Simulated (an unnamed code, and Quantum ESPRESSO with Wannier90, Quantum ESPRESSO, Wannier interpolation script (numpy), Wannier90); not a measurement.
# Do two codes agree on the Hall response of AlFe3?

Aim: run one cell of AlFe3 through two programs and see how far the Hall conductivities agree.

Method: PBE, plane waves, spinors with spin–orbit coupling; Wannier interpolation, in the unnamed code, and Quantum ESPRESSO with Wannier90.

## (1) The starting structure

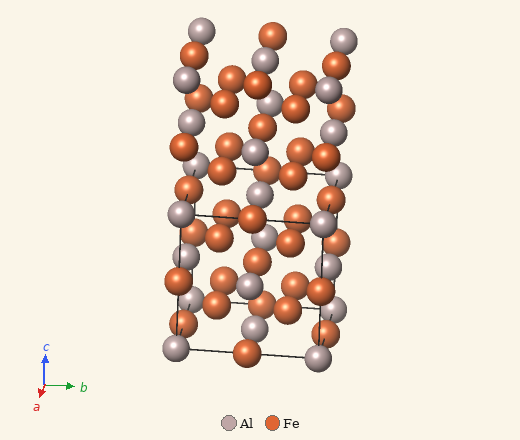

The cell as given, slightly off an axis (aluminium light grey, iron orange). 1×1×2 cells are drawn. This picture shows the conventional cell, with its axes. Some periodic images of atoms are drawn too.

The cell is taken from the Materials Project. The cell comes from a database of computed structures and need not be a phase that has been made.

## (2) The state with spin–orbit coupling, the unnamed code

Without spin–orbit coupling the anomalous Hall conductivity of a collinear magnet vanishes, so the run uses two-component states. It also sets the energy scale for the windows of the Wannier step. With the coupling on, the direction of the moments lowers the symmetry and decides which components may be finite. A path through the zone is solved too, as a test for the model.

Starting order: parallel moments, majority spin along (0.00, 0.00, 1.00).

File input.yaml:

```yaml
crystal:
  lattice:
    - [0.0, 2.8871421494, 2.8871421494]
    - [2.8871421494, 0.0, 2.8871421494]
    - [2.8871421494, 2.8871421494, 0.0]
  atoms:
    - { symbol: Al, position: [0.0, 0.0, 0.0] }
    - { symbol: Fe, position: [0.5, 0.5, 0.5], spin: 2.8, spin_axis: [0.0, 0.0, 1.0] }
    - { symbol: Fe, position: [0.25, 0.25, 0.25], spin: 2.8, spin_axis: [0.0, 0.0, 1.0] }
    - { symbol: Fe, position: [0.75, 0.75, 0.75], spin: 2.8, spin_axis: [0.0, 0.0, 1.0] }
kpoints:
  mp_grid: { grid: [5, 5, 5] }
  band_path:
    path:
      - [0.0, 0.0, 0.0]
      - [0.5, 0.0, 0.5]
      - [0.625, 0.25, 0.625]
      - [0.375, 0.375, 0.75]
      - [0.0, 0.0, 0.0]
      - [0.5, 0.5, 0.5]
    npoints: 15
scf:
  occupations: { method: fermi_dirac, width: 0.05 }
  n_extra_bands: 37
  max_iter: 120
hamiltonian:
  xc: pbe
  pseudopotentials: { kind: nc_fr }
magnetization:
  noncollinear: true
  spin_orbit: true
basis:
  ecutwfc: 860.0
output:
  write_bands: true
  eigenvalues: true
checkpoint:
  write: ck
```

On the command line:

```
dft run input.yaml --threads 16 --pin off --max-ram 30720MiB --backend cpu --events-out ev --progress --plain --runs-dir out
```

Numbers of over 12 decimals in the logs are rounded to 6 here.

Log:

```text
Warning: basis.ecutwfc = 860 eV is below the records' recommended 1224.512381 eV, and the density's cutoff is lower with it unless basis.ecutrho_ratio is high enough to keep the records' density cutoff: compare with a run at a higher cutoff
scf.n_extra_bands = 37 over 51 filled bands (N_el = 51.0): the run solves 88 bands
Engine: dft, x86_64-unknown-linux-gnu
Pseudopotentials: kind: nc_fr
[...]
k-point 0: bands = [... 47 lower, 15.0023, 15.0028, 16.7601, 16.7834, 16.8083, 17.4869, 17.4876, 17.6061, ... 33 higher]
  k-point 1: bands = [... 47 lower, 15.0398, 15.0461, 16.3311, 16.4449, 16.4524, 17.4566, 17.4662, 17.5531, ... 33 higher]
  k-point 2: bands = [... 47 lower, 14.9492, 14.9582, 15.6929, 15.7797, 15.8735, 15.8922, 17.2670, 17.2676, ... 33 higher]
  k-point 17: bands = [... 47 lower, 15.1593, 15.1639, 15.1999, 15.4814, 15.6835, 15.7612, 16.1537, 16.3293, ... 33 higher]
[key lines of the parts left out:]
SCF converged after 20 iterations
Magnetization: |M| = 6.2623 μB,  M = (-0.0000, +0.0000, +6.2623) μB
Free energy (F): -10290.980433 eV
Fermi energy:    15.820615 eV
```

Elapsed: 9.1 s, on 16 threads of Intel Xeon 6975P-C (Granite Rapids), shared host; peak memory 2.7 GiB; 2 min of CPU time.

Numbers from this step:

| Item | Value |
| --- | --- |
| Fermi energy | 15.82 eV |
| magnetization | 6.262 μB |

The run ends ferromagnetic, in the typed pattern.

The cutoff lies under the one recommended for these potentials, to save time; total energies need not be converged at it.

## (3) The Wannier set

Hall sums need up to millions of k-points, far too many to solve directly. Wannier functions carry the Hamiltonian from a coarse mesh to any point. States in the frozen window are kept exactly on the mesh, and the wide outer window gives the s and p orbitals states to project on.

Trial orbitals: Al 3s, Al 3p, Fe 4s, Fe 4p and Fe 3d (62 spinor functions). The windows are counted from the Fermi energy of the run before: outer to 47.4 eV above it, frozen to 2.0 eV.

input.yaml, the sections that differ from step 2:

```yaml
kpoints:
  mp_grid: { grid: [5, 5, 5] }
checkpoint:
  read: ck
  post_process_only: true
output:
  wannier:
    kmesh: [4, 4, 4]
    projections:
      - { species: Al, l: s, shell: 3 }
      - { species: Al, l: p, shell: 3 }
      - { species: Fe, l: s, shell: 4 }
      - { species: Fe, l: p, shell: 4 }
      - { species: Fe, l: d, shell: 3 }
    seedname: w
    disentanglement:
      window: [6.06, 63.2]
      frozen_window: [6.06, 17.82]
      conv_tol: 1.0e-07
      mix: 0.5
    minimise: true
    conv_tol: 1.0e-05
    max_iter: 1500
    write_tb: true
    ahc: { kmesh: [16, 16, 16], sigma_tolerance_s_per_cm: 25.0 }
# crystal, scf, hamiltonian, magnetization, basis: as in step 2
```

Log:

```text
[...]
Fe: the file doesn't list 4p, so it is added from the neutral free atom
[...]
Crystal: 4 atoms, lattice volume = 48.132 Å³
Basis set: ecut = 860 eV, 2733 PW (Γ)
Bands: 88, of which v1, the nominal top of the filled ones, is band 51 counted from 1 (50 counted from 0)
Symmetry: 8 space group operations + 8 with time reversal
[...]
k-points: 18 of 125 (time reversal used)
[...]
WARN: <dir> 1552 periodic images of 1552 elements of H(R) lie 4.88e-4 to 1.95e-3 Å beyond their element's nearest image, near the 9.77e-4 Å window within which an element is shared among its images; whether they share it moves the interpolated H(k) by 4.2e-2 eV (Frobenius norm, root mean square over the Brillouin zone); at the model's own mesh points H(k) does not change
[key lines of the parts left out:]
Magnetization: |M| = 6.2623 μB,  M = (-0.0000, +0.0000, +6.2623) μB
Free energy (F): -10290.980433 eV
Fermi energy:    15.820615 eV
```

It took 51 s on 16 threads; peak memory 5.6 GiB.

This step gave:

```yaml
gauge_invariant_spread: 36.27 Å²
total_spread: 44.81 Å²
line_searches_of_the_spread: 62
subspace_iterations: 297
mean_miss_of_frozen_states_between_mesh_points: 0.01112 eV
```

The run warns that some states missed the solver's threshold; the test on the path below shows whether that reached the model.

## (4) Berry-phase sums

Now the model is summed over the zone. Several meshes show the convergence; the finer ones use the symmetry of the state to skip equivalent points.

A script picks the subspace from the projections, lowers the spread by a short descent, and takes spin and orbital operators from the orthonormalised projections. Pairs of states closer than 0.02 eV are damped in the spin and orbital sums (the key broadening serves the optics alone). Meshes are rounded to multiples of the Wannier mesh, and the results are averaged over the point group, which imposes its zeros and equalities. The tops of the windows are set anew from the energies on the Wannier mesh. Vectors are given as (σ_yz, σ_zx, σ_xy). The axis is that of the majority spin, which the programs print as a positive magnetization (up less down electrons); the magnetic moment of electrons points against their spin, so papers that count along it give the other sign.

File berry.in:

```
seed = w
model = projections
fermi_energy = 15.82061
temperature = 300
threads = 16
electrons = 27
moments = 0.000 0.000 -0.064  -0.000 -0.000 2.350  0.000 -0.000 1.974  0.000 0.000 1.974
meshes = 28 28 28  64 64 64  96 96 96
reduce_mesh = true
outer_window = 6.06 63.18
frozen_window = 6.06 17.82
subspace_iterations = 15
spread_steps = 150
start = atomic
broadening = 0.05
plane = -0.0 -0.5 -0.5  0 1 0  0 0 1
plane_points = 61
node_window = 0.2
node_mesh = 10
tight_binding_limit = true
bands_file = bands.tsv
path = 0 0 0  0.5 0 0.5  0.625 0.25 0.625  0.375 0.375 0.75  0 0 0  0.5 0.5 0.5
check_window = 1.5
```

On the command line:

```
python berry.py berry.in
```

Log:

```text
Wannier interpolation of Berry-phase quantities

 bands 166, functions 62, k-points 64 (4 4 4), neighbours 8
 states in the outer window: 124 to 141; frozen: 32 to 38
 subspace: Omega_I = 36.7370 A^2 after 15 iterations; least singular value of the projections 8.79e-02; spread descent 19 steps; share on the trial orbitals 0.9836
 total spread 61.3974 A^2
   n      centre (A)                     spread (A^2)
   1    0.0000    0.0000    0.0000     1.1645
   2    0.0000    0.0000    0.0000     1.1595
   3    0.0000    0.0000    0.0000     1.2114
   4    0.0000    0.0000    0.0000     1.2137
   5    0.0000    0.0000    0.0000     1.2114
   6    0.0000    0.0000    0.0000     1.2134
[...]
sums are averaged over 16 operations of the point group (8 with time reversal)
 Fermi level of the model for 27 electrons at 300 K: 15.7971 eV (-24 meV from the typed one)

 bands on the path within 1.5 eV of the Fermi level: miss against the run's own, r.m.s. 11.3 meV, largest 87 meV (2179 levels)
 model ready after 26 s

 anomalous Hall conductivity at the Fermi level (S/cm)
   mesh            T = 0: yz          zx          xy    |  T: yz          zx          xy       seconds   points summed
   28   28   28          0.0         0.0      -341.1  |         0.0         0.0      -499.3      13.9     21952
   64   64   64          0.0         0.0      -416.4  |         0.0         0.0      -512.7      14.0     22336
   96   96   96          0.0         0.0      -256.9  |         0.0         0.0      -493.8      50.5     68032
 mesh 28 28 28: spin Hall z:xy x:yz y:zx    -150.8      58.2      92.9; orbital    2179.2    2239.2    2189.2; Nernst   0.000   0.000  -4.079
 mesh 64 64 64: spin Hall z:xy x:yz y:zx    -150.4      58.0     106.3; orbital    2175.9    2235.7    2188.1; Nernst   0.000   0.000  -4.359
 mesh 96 96 96: spin Hall z:xy x:yz y:zx    -150.8      62.9     104.3; orbital    2176.2    2237.5    2188.3; Nernst   0.000   0.000  -4.099
 without the off-diagonal position elements, mesh 64 64 64, at T:         0.0         0.0      -510.5
 largest part removed by the averaging on the shifted mesh 28 28 28 (noise of model and mesh): ahc 21, shc 19, ohc 11

 at the Fermi level, T = 300 K: states below 27.000, density of states 4.093 /eV a cell
 anomalous Nernst conductivity yz zx xy (A/(m K)):     0.000     0.000    -4.099
 plasma energies xx yy zz (eV):    4.492    4.492    4.481
 spin moment of the model (muB):    0.000    0.000    6.392
 orbital moment about the atoms (muB):   0.0000   0.0000   0.2184
 spin Hall conductivity ((hbar/e) S/cm); rows current, columns field
   x         0.0        0.0        0.0
             0.0        0.0       62.9
             0.0     -104.3        0.0
   y         0.0        0.0      -62.9
             0.0        0.0        0.0
           104.3        0.0        0.0
   z         0.0     -150.8        0.0
           150.8        0.0        0.0
             0.0        0.0        0.0
 orbital (atom-centred) Hall conductivity ((hbar/e) S/cm); rows current, columns field
   x         0.0        0.0        0.0
             0.0        0.0     2237.5
             0.0    -2188.3        0.0
   y         0.0        0.0    -2237.5
             0.0        0.0        0.0
          2188.3        0.0        0.0
   z         0.0     2176.2        0.0
         -2176.2        0.0        0.0
             0.0        0.0        0.0
[...]
curvature map on 61 x 61 points: largest |Omega| x y z (A^2)      339.5      240.9      230.3

 touching points of neighbouring bands within 0.2 eV: 40 found (18 s; the search isn't exhaustive)
    k (fractional)              lower band  E-EF (eV)  Chern number
   0.3184   0.0095   0.3279       26       0.102 line or unresolved
   0.0095   0.3184   0.3279       26       0.102 line or unresolved
   0.4285   0.4285   0.2972       26      -0.061 line or unresolved
   0.2909  -0.3171   0.0000       27      -0.184 line or unresolved
  -0.3171   0.2909   0.0000       27      -0.184 line or unresolved
  -0.3614  -0.0155  -0.3769       26       0.024 line or unresolved
  -0.0155  -0.3614  -0.3769       26       0.024 line or unresolved
   0.4313  -0.1562   0.0000       27      -0.136 line or unresolved
  -0.1562   0.4313   0.0000       27      -0.136 line or unresolved
   0.4188  -0.0001   0.4188       28       0.012 line or unresolved
  -0.0001   0.4188   0.4188       28       0.012 line or unresolved
  -0.4094  -0.4271   0.0000       28       0.021 line or unresolved
  -0.4271  -0.4094   0.0000       28       0.021 line or unresolved
   0.0235   0.3845   0.4079       26      -0.004 line or unresolved
   0.3845   0.0235   0.4079       26      -0.004 line or unresolved
   0.4270   0.4270   0.0177       28       0.021 line or unresolved
   0.2720   0.2720  -0.4016       26      -0.187 line or unresolved
  -0.2720   0.3264   0.0000       26      -0.187 line or unresolved
   0.3264  -0.2720   0.0000       26      -0.187 line or unresolved
   0.1853   0.4423   0.0000       27      -0.052 line or unresolved
   0.4423   0.1853   0.0000       27      -0.052 line or unresolved
   0.4423   0.4423   0.2570       27      -0.052 line or unresolved
   0.0838  -0.4106   0.4310       29      -0.048 line or unresolved
  -0.4106   0.0838   0.4310       29      -0.048 line or unresolved
   0.3174  -0.2887   0.0287       26      -0.190 line or unresolved
  -0.2887   0.3174   0.0287       26      -0.190 line or unresolved
   0.2365  -0.4985  -0.2620       29      -0.093 line or unresolved
  -0.4985   0.2365  -0.2620       29      -0.093 line or unresolved
   0.3230   0.3230  -0.4307       27      -0.099 line or unresolved
   0.3171   0.3171  -0.3920       27      -0.184 line or unresolved
   0.4847  -0.2762   0.2085       29      -0.081 line or unresolved
  -0.2761   0.4847   0.2085       29      -0.081 line or unresolved
  -0.1562  -0.1562   0.4125       27      -0.136 line or unresolved
  -0.4470   0.0520   0.1062       28      -0.065 line or unresolved
   0.0520  -0.4470   0.1062       28      -0.065 line or unresolved
  -0.4512  -0.4512   0.0000       29       0.028 line or unresolved
  -0.1853  -0.1853   0.2570       27      -0.052 line or unresolved
  -0.2720  -0.2720   0.4016       26      -0.187 line or unresolved
   0.4648   0.4199  -0.0449       29      -0.004 line or unresolved
   0.4199   0.4648  -0.0449       29      -0.004 line or unresolved

 done after 142 s
```

Wall time 2.4 min (16 threads); peak memory 1.1 GiB; 23 min of CPU time.

Counting electrons on the dense mesh moves the Fermi energy by -24 meV from the typed one; the mesh and smearing of the self-consistent run and the miss of the model all enter. All sums of the script use the moved value.

The model follows the run's bands within 1.5 eV of the Fermi energy to 11 meV r.m.s. and 87 meV at worst, inside the 50 and 400 meV that were set as limits.

On the meshes from coarse to fine the Hall conductivity along the spin axis at 300 K reads -499, -513 and -494 S/cm. The last step changes it by about 4 %.

On the meshes from coarse to fine the spin Hall component z:xy at 300 K reads -151, -150 and -151 (hbar/e) S/cm. The last step changes it by under 1 %, so at the Fermi energy the sum has settled for this model.

T = 300 K, mesh [96, 96, 96]. Table of anomalous Hall conductivity, xy by shift of the Fermi energy, zero at the neutral filling:

```
shift of the Fermi energy (eV)  anomalous Hall conductivity, xy (S/cm)
                          -1.4                                    -334
                          -1.2                                   -72.6
                          -1.0                                   -50.8
                          -0.8                                    -496
                          -0.6                                   -1169
                          -0.4                                    -943
                          -0.2                                    -390
                           0.0                                    -494
                           0.2                                   -92.2
                           0.4                                    -152
                           0.6                                    -180
                           0.8                                     -91
                           1.0                                   -95.6
                           1.2                                    -242
                           1.4                                    -364
```

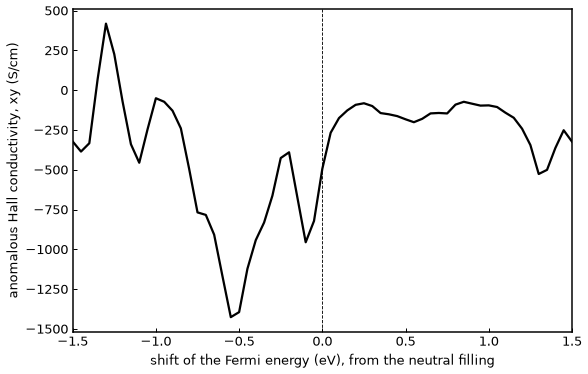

Anomalous Hall conductivity, xy against shift of the Fermi energy.

T = 300 K, mesh [96, 96, 96]. The spin Hall conductivity, z:xy by shift of the Fermi energy, zero at the neutral filling:

```
shift of the Fermi energy (eV)  spin Hall conductivity, z:xy ((hbar/e) S/cm)
                          -1.4                                          8.50
                          -1.2                                          -120
                          -1.0                                          -2.4
                          -0.8                                          83.8
                          -0.6                                           364
                          -0.4                                          -146
                          -0.2                                         -88.1
                           0.0                                          -151
                           0.2                                         -19.1
                           0.4                                          -4.7
                           0.6                                          19.8
                           0.8                                            70
                           1.0                                          55.1
                           1.2                                          94.2
                           1.4                                           247
```

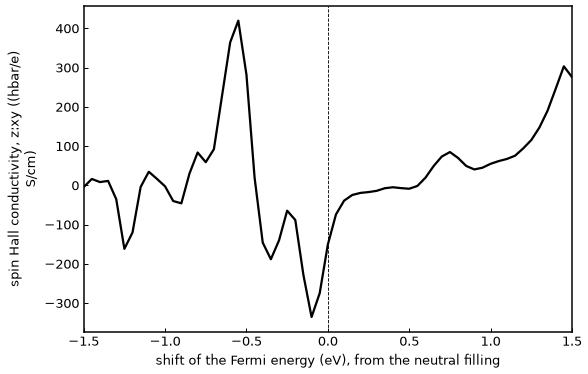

Spin Hall conductivity, z:xy, plotted against shift of the Fermi energy.

## (5) The state with spin–orbit coupling, Quantum ESPRESSO

The second program starts from the same cell and the same pattern of moments (typed as fractions of the valence charge, somewhat larger).

Starting order: parallel moments, majority spin along (0.00, 0.00, 1.00).

File scf.in:

```
&control
  calculation = 'scf', prefix = 'w', outdir = './tmp', pseudo_dir = './pseudo'
/
&system
  ibrav = 0, nat = 4, ntyp = 2
  ecutwfc = 77
  occupations = 'smearing', smearing = 'fd', degauss = 0.003675
  nbnd = 89
  noncolin = .true., lspinorb = .true.
  starting_magnetization(2) = 0.262, angle1(2) = 0.0000, angle2(2) = 0.0000
/
&electrons
  conv_thr = 1e-09, mixing_beta = 0.4, mixing_mode = 'plain', electron_maxstep = 100
/
CELL_PARAMETERS angstrom
 0.00000000 2.88714215 2.88714215
 2.88714215 0.00000000 2.88714215
 2.88714215 2.88714215 0.00000000
ATOMIC_SPECIES
 Al 1.0 Al.upf
 Fe 1.0 Fe.upf
ATOMIC_POSITIONS crystal
 Al 0.00000000 0.00000000 0.00000000
 Fe 0.50000000 0.50000000 0.50000000
 Fe 0.25000000 0.25000000 0.25000000
 Fe 0.75000000 0.75000000 0.75000000
K_POINTS automatic
 6 6 6 0 0 0
```

On the command line:

```
OMP_NUM_THREADS=1 mpirun -n 16 pw.x -nk 8 -in scf.in > scf.out
```

Log:

```text
[excerpt: banner, timings and solver notes left out]
Program PWSCF v.7.5 starts
     bravais-lattice index     =            0
     lattice parameter (alat)  =       7.7158  a.u.
     unit-cell volume          =     324.8113 (a.u.)^3
     number of atoms/cell      =            4
     number of atomic types    =            2
     number of electrons       =        51.00
     number of Kohn-Sham states=           89
[...]
Called by *egterg:
     Called by h_psi:
     General routines
     Parallel routines
=------------------------------------------------------------------------------=
   JOB DONE.
=------------------------------------------------------------------------------=
=------------------------------------------------------------------------------=
   JOB DONE.
=------------------------------------------------------------------------------=
[key lines of the parts left out:]
total magnetization       =    -0.00    -0.00     6.42 Bohr mag/cell
!    total energy              =    -756.61658996 Ry
the Fermi energy is    15.8445 ev
convergence has been achieved in  14 iterations
```

Numbers from this step:

- Fermi energy: 15.84 eV
- magnetization: 0, 0, 6.42 μB
- absolute magnetization: 7.18 μB

The run ends ferromagnetic, in the typed pattern.

[end of part 1 of 2]

[Logs and program files are shortened in this print: banners, set-up blocks, solver, clock and traceback lines can be left out without a mark of their own.]

[Logs are printed without paths, hosts, clocks, repeated set-up lines and the standing remarks that a program may print on its own settings, such as how far it seeks lower states.]

[Hosts, paths, dates, database ids (printed as entryN), source tags and the programs' standing remarks are cut or masked in the printed files.]

[Where a cell is said to come from a database of computed structures, the database is the Materials Project.]

[Lattice constants of own cells that a recipe calls measured were typed without a cited source.]
